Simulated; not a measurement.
# Charge state −1 of Pt_B in BP (F-43m)

Wanted: the geometry of Pt_B at charge −1 in BP (F-43m), and the states that it brings. We take a cell of 54 host atoms with 1 B taken out and 1 Pt put in.

Method: plane-wave PAW DFT, r2SCAN and PBEsol; relaxation and single points of a defect supercell at fixed charge in a uniform background.

### 1. The starting structure

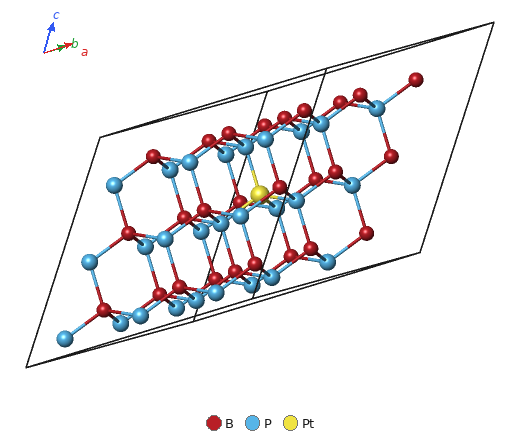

The starting structure, seen slightly off an axis (boron red, phosphorus blue, platinum yellow).

The cell holds 54 atoms: 26 B, 27 P and 1 Pt. Its edges and angles: a = 9.623 Å, b = 9.623 Å, c = 9.623 Å, α = 60.0°, β = 60.0°, γ = 60.0°. It derives from BP (space group F-43m). Nearest the centre at fractional (0.667, 0.333, 0.667): Pt47 at 0.00 Å, P22 at 1.96 Å, P40 at 1.96 Å, P24 at 1.96 Å, P28 at 1.96 Å, B41 at 3.21 Å, B35 at 3.21 Å, B29 at 3.21 Å. The cell carries charge −1.

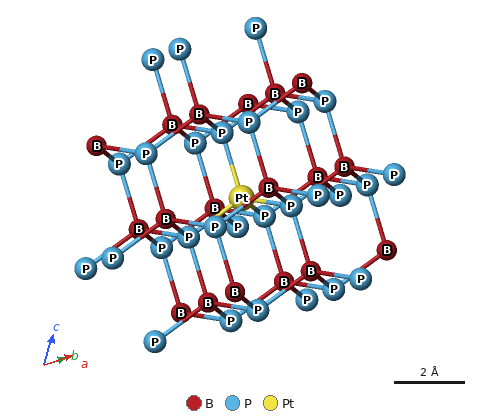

The atoms within 5 Å of the centre.

Screening for the image-charge correction: ε∞ = 9.31, ε0 = 9.42, computed on the host (DFPT, PBEsol, on the r2SCAN cell), and a cell off the functional's own equilibrium shifts the ionic part.

The cell's shortest repeat is 9.6 Å.

### 2. Relaxing the atoms, r2SCAN

Each atom starts 0.05 Å or so off its site in a random direction: a symmetric start keeps its symmetry, and would miss off-centre moves and Jahn–Teller distortions. Forces are taken on a 2×2×2 shifted mesh. The cell holds 1 electron more than the neutral one, with a uniform background that keeps it neutral on the whole.

The input, qm1.relax/input.yaml:

```yaml
crystal:
  lattice:
    - [0.0, 6.80455623, 6.80455623]
    - [6.80455623, 0.0, 6.80455623]
    - [6.80455623, 6.80455623, 0.0]
  atoms:
    - { symbol: B, position: [0.0, 0.0, 0.0] }
    - { symbol: P, position: [0.25, 0.25, 0.25] }
    - { symbol: B, position: [0.0, 0.0, 0.33333333] }
    - { symbol: P, position: [0.25, 0.25, 0.58333333] }
    - { symbol: B, position: [0.0, 0.0, 0.66666667] }
    - { symbol: P, position: [0.25, 0.25, 0.91666667] }
    - { symbol: B, position: [0.0, 0.33333333, 0.0] }
    - { symbol: P, position: [0.25, 0.58333333, 0.25] }
    - { symbol: B, position: [0.0, 0.33333333, 0.33333333] }
    - { symbol: P, position: [0.25, 0.58333333, 0.58333333] }
    - { symbol: B, position: [0.0, 0.33333333, 0.66666667] }
    - { symbol: P, position: [0.25, 0.58333333, 0.91666667] }
    - { symbol: B, position: [0.0, 0.66666667, 0.0] }
    - { symbol: P, position: [0.25, 0.91666667, 0.25] }
    - { symbol: B, position: [0.0, 0.66666667, 0.33333333] }
    - { symbol: P, position: [0.25, 0.91666667, 0.58333333] }
    - { symbol: B, position: [0.0, 0.66666667, 0.66666667] }
    - { symbol: P, position: [0.25, 0.91666667, 0.91666667] }
    - { symbol: B, position: [0.33333333, 0.0, 0.0] }
    - { symbol: P, position: [0.58333333, 0.25, 0.25] }
    - { symbol: B, position: [0.33333333, 0.0, 0.33333333] }
    - { symbol: P, position: [0.58333333, 0.25, 0.58333333] }
    - { symbol: B, position: [0.33333333, 0.0, 0.66666667] }
    - { symbol: P, position: [0.58333333, 0.25, 0.91666667] }
    - { symbol: B, position: [0.33333333, 0.33333333, 0.0] }
    - { symbol: P, position: [0.58333333, 0.58333333, 0.25] }
    - { symbol: B, position: [0.33333333, 0.33333333, 0.33333333] }
    - { symbol: P, position: [0.58333333, 0.58333333, 0.58333333] }
    - { symbol: B, position: [0.33333333, 0.33333333, 0.66666667] }
    - { symbol: P, position: [0.58333333, 0.58333333, 0.91666667] }
    - { symbol: B, position: [0.33333333, 0.66666667, 0.0] }
    - { symbol: P, position: [0.58333333, 0.91666667, 0.25] }
    - { symbol: B, position: [0.33333333, 0.66666667, 0.33333333] }
    - { symbol: P, position: [0.58333333, 0.91666667, 0.58333333] }
    - { symbol: B, position: [0.33333333, 0.66666667, 0.66666667] }
    - { symbol: P, position: [0.58333333, 0.91666667, 0.91666667] }
    - { symbol: B, position: [0.66666667, 0.0, 0.0] }
    - { symbol: P, position: [0.91666667, 0.25, 0.25] }
    - { symbol: B, position: [0.66666667, 0.0, 0.33333333] }
    - { symbol: P, position: [0.91666667, 0.25, 0.58333333] }
    - { symbol: B, position: [0.66666667, 0.0, 0.66666667] }
    - { symbol: P, position: [0.91666667, 0.25, 0.91666667] }
    - { symbol: B, position: [0.66666667, 0.33333333, 0.0] }
    - { symbol: P, position: [0.91666667, 0.58333333, 0.25] }
    - { symbol: B, position: [0.66666667, 0.33333333, 0.33333333] }
    - { symbol: P, position: [0.91666667, 0.58333333, 0.58333333] }
    - { symbol: Pt, position: [0.66666667, 0.33333333, 0.66666667] }
    - { symbol: P, position: [0.91666667, 0.58333333, 0.91666667] }
    - { symbol: B, position: [0.66666667, 0.66666667, 0.0] }
    - { symbol: P, position: [0.91666667, 0.91666667, 0.25] }
    - { symbol: B, position: [0.66666667, 0.66666667, 0.33333333] }
    - { symbol: P, position: [0.91666667, 0.91666667, 0.58333333] }
    - { symbol: B, position: [0.66666667, 0.66666667, 0.66666667] }
    - { symbol: P, position: [0.91666667, 0.91666667, 0.91666667] }
  host:
    repeats: [3, 3, 3]
    atoms:
      - { symbol: B, position: [0.0, 0.0, 0.0] }
      - { symbol: P, position: [0.75, 0.75, 0.75] }
total_charge: -1
basis:
  ecutwfc: 500
  xc_grid: 2
hamiltonian:
  xc: r2scan
  pseudopotentials: { kind: paw, paw: { folder: soft_1 } }
kpoints:
  mp_grid: { grid: [2, 2, 2], shift: [0.5, 0.5, 0.5] }
scf:
  occupations: { method: fixed }
  max_iter: 80
output:
  forces: true
  charged_corrections:
    epsilon: 9.31
    static_epsilon: 9.42
    defect_position: [0.666667, 0.333333, 0.666667]
relax:
  f_tol: 0.02
  max_steps: 80
  random_displacement: { amplitude: 0.05, seed: 3085 }
checkpoint:
  write: "../qm1.relax.run"
  compress: false
  write_wavefunctions: true
  write_every: 100000
```

The run is started by

```sh
$ dft run input.yaml --threads 4 --pin off --max-ram 7536MiB --backend cpu --events-out ev --progress --plain --runs-dir out
```

Numbers of over 12 decimals in the logs are rounded to 6 here.

What it wrote:

```text
[... repeated set-up lines and file paths are left out, and long positions are rounded to six places ...]
Engine: dft, aarch64-unknown-linux-gnu
Pseudopotentials: kind: paw
Pseudopotential: B, paw, valence charge 3, recommended cutoff 500 eV (meta_gga), soft_1/B.paw
Pseudopotential: P, paw, valence charge 5, recommended cutoff 500 eV (meta_gga), soft_1/P.paw
Pseudopotential: Pt, paw, valence charge 18, recommended cutoff 500 eV (meta_gga), soft_1/Pt.paw
Functional definition: r2SCAN
  parameter k0 = 0.174
  parameter k1 = 0.065
  parameter a1 = 4.9479
  exchange = r2scan_x(k0 = k0, k1 = k1, a1 = a1)
  correlation = r2scan_c
Crystal: 54 atoms, lattice volume = 630.129 Å³
Basis set: ecut = 500 eV, 16049 PW (Γ), exchange–correlation on 144×144×144 points (8 copies of the dense FFT grid, shifted against one another)
Bands: 170, of which v1, the nominal top of the filled ones, is band 116 counted from 1 (115 counted from 0)
Symmetry: 1 space group operations
k-points: 4 of 8 (time reversal used)
Non-local potential: B, projectors of the file, l = 0: 2, l = 1: 2, l = 2: 1
Non-local potential: P, projectors of the file, l = 0: 2, l = 1: 2, l = 2: 1
Non-local potential: Pt, projectors of the file, l = 0: 3, l = 1: 2, l = 2: 2, l = 3: 1
PAW form: soft (Blöchl's): semilocal exchange-correlation on the pseudo side does not see the compensation charge
PAW frozen core: B, regenerated for the run's functional (the file was generated under x = pbe(κ = 0.804, μ = 0.219515), c = pbe(β = 0.066725))
PAW frozen core: P, regenerated for the run's functional (the file was generated under x = pbe(κ = 0.804, μ = 0.219515), c = pbe(β = 0.066725))
PAW frozen core: Pt, regenerated for the run's functional (the file was generated under x = pbe(κ = 0.804, μ = 0.219515), c = pbe(β = 0.066725))
PAW one-centre angular grid: B, 302 points (default); XC on 223 of its mesh's 2233 points in the sphere
PAW one-centre angular grid: P, 302 points (default); XC on 160 Gauss nodes
PAW one-centre angular grid: Pt, 590 points (default); XC on 160 Gauss nodes
Initial density: superposition of atomic densities (chi_scale 0.1, normalization cell, long waves kept (reshape's long-wave potential 0.09 eV rms))
Initial wavefunctions: pseudopotential atomic-orbital guess
Functional: x = r2scan, c = r2scan; τ floored in thin density (d = 2e-4 eV/Å³)
SCF iter   1: F=—  HF=-37126.131738 eV  |F-HF|=—  |Δ(HF+E_count)|=         —  Δρ=9.32e-2  dr2=7.28e1  dr2_τ=6.44e0  ethr=3.10e-3  ⟨swp⟩=5.8  Hψ=2399  notcnv=0  defer=207
preconditioner: auto → Resta (q_TF=auto, 2.310 Å⁻¹)  ε∞=4.7  [insulator: Δε(μ)=0.030 eV  Ē_g=11.559 eV  n_scr=136 (ndim 8)  ℏωp=22.1 eV  f_vac=0.000  ε∞_Penn≈4.7]
SCF iter   2: F=—  HF=-37113.885471 eV  |F-HF|=—  |Δ(HF+E_count)|=    1.22e1  Δρ=4.42e-2  dr2=1.22e1  dr2_τ=1.60e0  ethr=3.10e-3  ⟨swp⟩=5.0  Hψ=1483  notcnv=0  defer=207
SCF iter   3: F=—  HF=-37112.686707 eV  |F-HF|=—  |Δ(HF+E_count)|=    1.20e0  Δρ=1.93e-2  dr2=2.29e0  dr2_τ=2.79e-1  ethr=3.10e-3  ⟨swp⟩=3.0  Hψ=1188  notcnv=0  defer=204
SCF iter   4: F=—  HF=-37112.609491 eV  |F-HF|=—  |Δ(HF+E_count)|=   7.72e-2  Δρ=4.47e-3  dr2=1.70e-1  dr2_τ=1.20e-2  ethr=9.86e-4  ⟨swp⟩=2.5  Hψ=842  notcnv=0  defer=206
SCF iter   5: F=—  HF=-37112.627521 eV  |F-HF|=—  |Δ(HF+E_count)|=   1.80e-2  Δρ=3.20e-3  dr2=1.21e-1  dr2_τ=5.96e-3  ethr=7.33e-5  ⟨swp⟩=3.2  Hψ=939  notcnv=0  defer=208
SCF iter   6: F=—  HF=-37112.618310 eV  |F-HF|=—  |Δ(HF+E_count)|=   9.21e-3  Δρ=1.11e-3  dr2=8.95e-3  dr2_τ=4.68e-4  ethr=5.20e-5  ⟨swp⟩=3.0  Hψ=777  notcnv=0  defer=208
SCF iter   7: F=—  HF=-37112.618628 eV  |F-HF|=—  |Δ(HF+E_count)|=   3.18e-4  Δρ=2.48e-4  dr2=2.86e-4  dr2_τ=2.83e-5  ethr=3.86e-6  ⟨swp⟩=2.5  Hψ=838  notcnv=0  defer=208
SCF iter   8: F=—  HF=-37112.618767 eV  |F-HF|=—  |Δ(HF+E_count)|=   1.39e-4  Δρ=8.63e-5  dr2=6.46e-5  dr2_τ=3.56e-6  ethr=1.23e-7  ⟨swp⟩=3.2  Hψ=1077  notcnv=0  defer=208
SCF iter   9: F=—  HF=-37112.618766 eV  |F-HF|=—  |Δ(HF+E_count)|=   8.46e-7  Δρ=3.38e-5  dr2=1.16e-5  dr2_τ=7.25e-7  ethr=2.79e-8  ⟨swp⟩=2.2  Hψ=782  notcnv=0  defer=208
SCF iter  10: F=-37112.618765 eV  HF=-37112.618765 eV  |F-HF|=7.86e-8  |Δ(HF+E_count)|=   7.16e-7  Δρ=7.50e-6  dr2=3.03e-7  dr2_τ=3.68e-8  ethr=4.31e-9  ⟨swp⟩=5.0  Hψ=1892  notcnv=0
SCF 1 converged in 10 iterations: F = -37112.618765 eV  dr2 = 3.03e-7
  greatest PAW one-centre occupation: 1.000 electrons in one spin orbital (limit 2), on the Pt atom at site 46 (counted from 0), in its partial waves of l = 0
relax step   1: F+E_penalty+E_count = -37112.61876504 eV  Δ(F+E_penalty+E_count) = +0.000e0 eV  max|allowed force component| = 8.291e0 eV/Å  Δτ_max = 0.0000 Å  (10 SCF iters, dr2 threshold 1.00e-5 eV, accepted)
[... the SCF cycles and remarks between the steps are left out from here to the last step ...]
relax step   2: F+E_penalty+E_count = -37117.12714518 eV  Δ(F+E_penalty+E_count) = -4.508e0 eV  max|allowed force component| = 1.491e0 eV/Å  Δτ_max = 0.1949 Å  (6 SCF iters, dr2 threshold 1.00e-4 eV, accepted)
relax step   3: F+E_penalty+E_count = -37117.63039284 eV  Δ(F+E_penalty+E_count) = -5.032e-1 eV  max|allowed force component| = 9.370e-1 eV/Å  Δτ_max = 0.1952 Å  (6 SCF iters, dr2 threshold 1.00e-4 eV, accepted)
relax step   4: F+E_penalty+E_count = -37117.86620420 eV  Δ(F+E_penalty+E_count) = -2.358e-1 eV  max|allowed force component| = 2.919e-1 eV/Å  Δτ_max = 0.0924 Å  (7 SCF iters, dr2 threshold 5.49e-5 eV, accepted)
relax step   5: F+E_penalty+E_count = -37117.87977439 eV  Δ(F+E_penalty+E_count) = -1.357e-2 eV  max|allowed force component| = 1.357e-1 eV/Å  Δτ_max = 0.0157 Å  (5 SCF iters, dr2 threshold 8.27e-6 eV, accepted)
relax step   6: F+E_penalty+E_count = -37117.88254075 eV  Δ(F+E_penalty+E_count) = -2.766e-3 eV  max|allowed force component| = 8.707e-2 eV/Å  Δτ_max = 0.0131 Å  (6 SCF iters, dr2 threshold 1.79e-6 eV, accepted)
relax step   7: F+E_penalty+E_count = -37117.85612825 eV  Δ(F+E_penalty+E_count) = +2.641e-2 eV  max|allowed force component| = 3.291e-1 eV/Å  Δτ_max = 0.1038 Å  (7 SCF iters, dr2 threshold 1.64e-6 eV, rejected (line search))
relax step   8: F+E_penalty+E_count = -37117.88485336 eV  Δ(F+E_penalty+E_count) = -2.313e-3 eV  max|allowed force component| = 2.948e-2 eV/Å  Δτ_max = 0.0228 Å  (9 SCF iters, accepted)
relax step   9: F+E_penalty+E_count = -37117.88514457 eV  Δ(F+E_penalty+E_count) = -2.912e-4 eV  max|allowed force component| = 2.541e-2 eV/Å  Δτ_max = 0.0240 Å  (7 SCF iters, accepted)
SCF iter   1: F=—  HF=-37117.878362 eV  |F-HF|=—  |Δ(HF+E_count)|=         —  Δρ=4.74e-4  dr2=9.73e-4  dr2_τ=1.73e-2  ethr=5.18e-6  ⟨swp⟩=6.0  Hψ=1378  notcnv=0  defer=208
SCF iter   2: F=—  HF=-37117.885721 eV  |F-HF|=—  |Δ(HF+E_count)|=   7.36e-3  Δρ=3.66e-4  dr2=5.96e-4  dr2_τ=2.53e-5  ethr=4.19e-7  ⟨swp⟩=3.0  Hψ=1187  notcnv=0  defer=208
SCF iter   3: F=—  HF=-37117.885698 eV  |F-HF|=—  |Δ(HF+E_count)|=   2.29e-5  Δρ=9.20e-5  dr2=1.01e-4  dr2_τ=1.42e-5  ethr=2.57e-7  ⟨swp⟩=2.2  Hψ=959  notcnv=0  defer=199
SCF iter   4: F=—  HF=-37117.885688 eV  |F-HF|=—  |Δ(HF+E_count)|=   1.01e-5  Δρ=2.81e-5  dr2=5.83e-6  dr2_τ=6.49e-7  ethr=4.35e-8  ⟨swp⟩=2.0  Hψ=681  notcnv=0  defer=198
SCF iter   5: F=—  HF=-37117.885446 eV  |F-HF|=—  |Δ(HF+E_count)|=   2.42e-4  Δρ=1.36e-5  dr2=1.94e-6  dr2_τ=2.85e-7  ethr=2.51e-9  ⟨swp⟩=3.0  Hψ=1014  notcnv=0  defer=198
SCF iter   6: F=—  HF=-37117.885446 eV  |F-HF|=—  |Δ(HF+E_count)|=   1.07e-7  Δρ=6.43e-6  dr2=3.41e-7  dr2_τ=4.56e-8  ethr=8.34e-10  ⟨swp⟩=2.8  Hψ=963  notcnv=0  defer=198
SCF iter   7: F=-37117.885446 eV  HF=-37117.885446 eV  |F-HF|=8.15e-10  |Δ(HF+E_count)|=   1.87e-8  Δρ=1.81e-6  dr2=1.84e-8  dr2_τ=8.74e-10  ethr=4.31e-11  ⟨swp⟩=6.0  Hψ=2100  notcnv=0
SCF 10 converged in 7 iterations: F = -37117.885446 eV  dr2 = 1.84e-8
relax step  10: F+E_penalty+E_count = -37117.88544566 eV  Δ(F+E_penalty+E_count) = -3.011e-4 eV  max|allowed force component| = 5.230e-3 eV/Å  Δτ_max = 0.0106 Å  (7 SCF iters, accepted)
NSCF: frozen V_eff on 4 k-points
the band table was solved once a step of the walk had ended and its energy, with any forces and stress, was formed, with the checks that follow a solve (3861 applications of the Hamiltonian). They found nothing against the state; [...]
iter 1 solved again at ethr=7.91e-12 eV; its pass at ethr=3.10e-3 eV (dr2=1.83e-8 eV) is discarded
SCF iter   1: F=—  HF=-37117.885446 eV  |F-HF|=—  |Δ(HF+E_count)|=         —  Δρ=1.81e-6  dr2=1.84e-8  dr2_τ=8.74e-10  ethr=7.91e-12  ⟨swp⟩=1.0  Hψ=1896  notcnv=0
SCF iter   2: F=-37117.885446 eV  HF=-37117.885446 eV  |F-HF|=1.57e-9  |Δ(HF+E_count)|=   1.36e-9  Δρ=9.94e-7  dr2=5.30e-9  dr2_τ=2.98e-10  ethr=7.91e-12  ⟨swp⟩=4.0  Hψ=1436  notcnv=0
SCF 11 converged in 2 iterations: F = -37117.885446 eV  dr2 = 5.30e-9
NSCF: frozen V_eff on 4 k-points
the band table was solved once a step of the walk had ended and its energy, with any forces and stress, was formed, with the checks that follow a solve (2496 applications of the Hamiltonian). They found nothing against the state; [...]
SCF converged after 2 iterations
Free energy (F): -37117.885446 eV
Harris-Foulkes:  -37117.885446 eV  (|F-HF|=1.57e-9)
Internal energy: -37117.885446 eV  (E = F + TS)
E sigma→0 (E₀):  -37117.885446 eV
Fermi energy:    11.273753 eV
--- Per-component energies (eV) ---
  E_band       = 214.127287
  E_kinetic    = 3852.224601
  E_local      = -4975.632984  (includes V_loc(G=0)·N_el)
  E_nonlocal   = 1252.164333
  E_hartree    = 1886.193944
  E_xc         = -2949.188493
  E_vxc        = -3231.038065  (∫ρ·V_xc dr)
  E_paw        = -26865.542967  (= ΣΔE_a)
  E_vpaw       = -609.437271  (= ΣTr[D̂ρ^β])
  E_aug_tail   = 0.000733  (compensation charges beyond the density's cutoff)
  E_vtau       = 153.458171  (kinetic-family band-sum trace: ∫τ·v_τ [+ j·A + Jᵃ·Aᵃ] dr)
  E_ewald      = -9314.940758
  E_core_change = -3.163855  (= ΣΔE_core)
  E_smearing   = -0.000000  (= −TS)
  E_closure    = 0.000000  (closes the sum)
  E_deformation_potential = -16.723700  (in the stress; not in F)
  Σ components = -37117.885446   (vs F -37117.885446, Δ=0.00e0)
--- Forces (eV/Å), atoms counted from 1 ---
  atom   1  B      0.00017991     0.00067326    -0.00047881
  atom   2  P      0.00066724     0.00193937    -0.00394818
  [... 19 atoms left out ...]
  atom  22  P     -0.00141161     0.00108728     0.00332679
  [... 1 atom left out ...]
  atom  24  P      0.00030131    -0.00045202     0.00359961
  atom  25  B      0.00063984     0.00026956     0.00022961
  [... 2 atoms left out ...]
  atom  28  P      0.00104031     0.00033384     0.00008251
  atom  29  B     -0.00061691    -0.00085571     0.00024265
  [... 5 atoms left out ...]
  atom  35  B      0.00031934    -0.00245213     0.00246931
  [... 4 atoms left out ...]
  atom  40  P     -0.00349871     0.00334114     0.00112153
  atom  41  B     -0.00094119    -0.00091639     0.00071418
  [... 3 atoms left out ...]
  atom  45  B      0.00007252     0.00060396    -0.00162122
  [... 1 atom left out ...]
  atom  47  Pt    -0.00154620    -0.00529405     0.00002271
  [... 7 atoms left out ...]
  max |Σ_I F_I| component: 6.45e-3 eV/Å
--- Charged-cell corrections in eV (Makov–Payne, q = -1.000 e, ε = 9.420) ---
  F (periodic)     = -37117.885446  (uncorrected; the corrections below are reported, never added to it)
  E_corr1          = +0.257494  (monopole, q²α_M/2εL)
  F Makov-Payne    = -37117.627952  (F + E_corr1; no measured alignment; for a localised charge, not one spread in a band: unchecked)
  no potential alignment in this run, which stands beside a crystal: run the host's input off dft write-host-input, and read the two finished runs by dft place-levels (neither reads a slab, a wire or a sheet, whose cell leaves a vacuum)
--- Band table (eV) ---
  k-point 0: bands = ["-90.7777", "-44.4798", "-44.4423", "-44.3330", [... 162 left out ...] "16.1916", "16.2603", "16.4614", "16.5187"]
  k-point 1: bands = ["-90.7777", "-44.4798", "-44.4423", "-44.3330", [... 162 left out ...] "16.1383", "16.1975", "16.2580", "16.3117"]
  [... further k-points left out ...]
--- Relaxed structure (10 steps of the walk, 9 accepted, 0 SCFs on fresh bases) ---
  F+E_penalty+E_count = -37117.88544566 eV   max|allowed force component| = 5.230e-3 eV/Å
  atoms:
    - { symbol: B, position: [0.001107, -6.0893841311828595e-5, 0.000607] }
    - { symbol: P, position: [0.250689, 0.249918, 0.250189] }
    [... 19 atoms left out ...]
    - { symbol: P, position: [0.569684, 0.234206, 0.569265] }
    [... 1 atom left out ...]
    - { symbol: P, position: [0.581090, 0.243537, 0.936069] }
    - { symbol: B, position: [0.334674, 0.333166, 0.000566] }
    [... 2 atoms left out ...]
    - { symbol: P, position: [0.575164, 0.616536, 0.574596] }
    - { symbol: B, position: [0.328189, 0.332725, 0.665871] }
    [... 5 atoms left out ...]
    - { symbol: B, position: [0.331527, 0.670625, 0.666540] }
    [... 4 atoms left out ...]
    - { symbol: P, position: [0.936387, 0.243677, 0.580644] }
    - { symbol: B, position: [0.666464, -0.005496, 0.665998] }
    [... 3 atoms left out ...]
    - { symbol: B, position: [0.666327, 0.332717, 0.327748] }
    [... 1 atom left out ...]
    - { symbol: Pt, position: [0.656976, 0.338304, 0.656651] }
    [... 7 atoms left out ...]
```

Run time: 3.9 min. Hardware: 4 threads of Arm Neoverse V2, shared host; peak memory 3.1 GiB.

Step by step:

```
step  energy less that of the first step (eV)  largest force component (eV/Å)
   1                                   0.0000                          8.2913
   2                                  -4.5084                          1.4906
   3                                  -5.0116                          0.9370
   4                                  -5.2474                          0.2919
   5                                  -5.2610                          0.1357
   6                                  -5.2638                          0.0871
   7                                  -5.2374                          0.3291
   8                                  -5.2661                          0.0295
   9                                  -5.2664                          0.0254
  10                                  -5.2667                          0.0052
```

Relaxation step 7 was tried and not accepted.

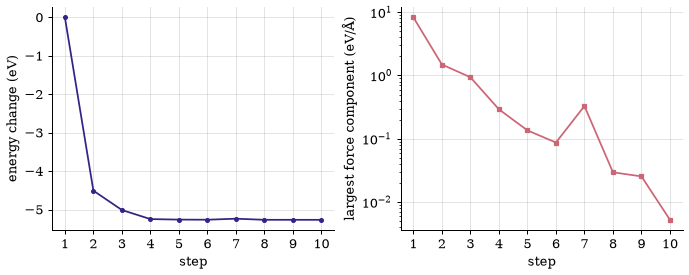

Energy and largest force along the relaxation.

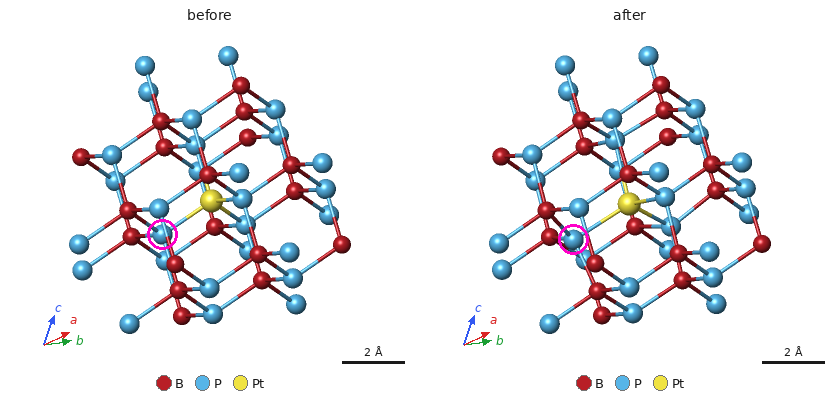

Before and after: the atoms that start within 5 Å of the centre. P22, which moves most, is ringed if it is among them.

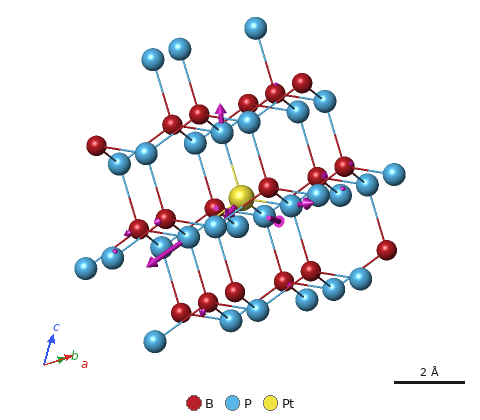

Displacements in the relaxation from the typed sites near the centre, exaggerated, the mean shift taken out; the longest in the cell stands for 0.35 Å.

The atoms that moved most (Å, from the sites as typed, ahead of the random displacement, the mean shift of all atoms taken out):

```
atom      dx      dy      dz  length
 P22  -0.205  -0.190  -0.205   0.346
 P28   0.165  -0.116   0.166   0.261
 P24   0.087   0.116  -0.064   0.158
 P40  -0.063   0.115   0.086   0.157
Pt47  -0.036  -0.135  -0.037   0.145
 B41  -0.043  -0.007  -0.043   0.062
 B29  -0.011  -0.042  -0.044   0.061
 B45  -0.044  -0.041  -0.011   0.061
```

The largest force component ends at 0.0052 eV/Å, within the tolerance of 0.02 eV/Å. The energy fell by 5.27 eV, counted from the randomly displaced start.

Neighbours of Pt47 at the end:

```
atom  distance (Å)
 P22         2.192
 P28         2.194
 P40         2.201
 P24         2.201
 B29         3.147
 B45         3.148
 B35         3.168
 B51         3.169
 B25         3.209
  B9         3.211
 B41         3.220
```

(Continued in part 2 of 2.)

[Logs are printed without paths, hosts, clocks, repeated set-up lines and the standing remarks that a program may print on its own settings, such as how far it seeks lower states.]

[Hosts, paths, dates, database ids (printed as entryN), source tags and the programs' standing remarks are cut or masked in the printed files.]

[A defect's name tells the site on which it was built; relaxed atoms can leave that site.]

[For some hosts the program warned that the k-mesh of the response run may be too coarse for force constants and the static dielectric constant; such warnings are not shown here.]
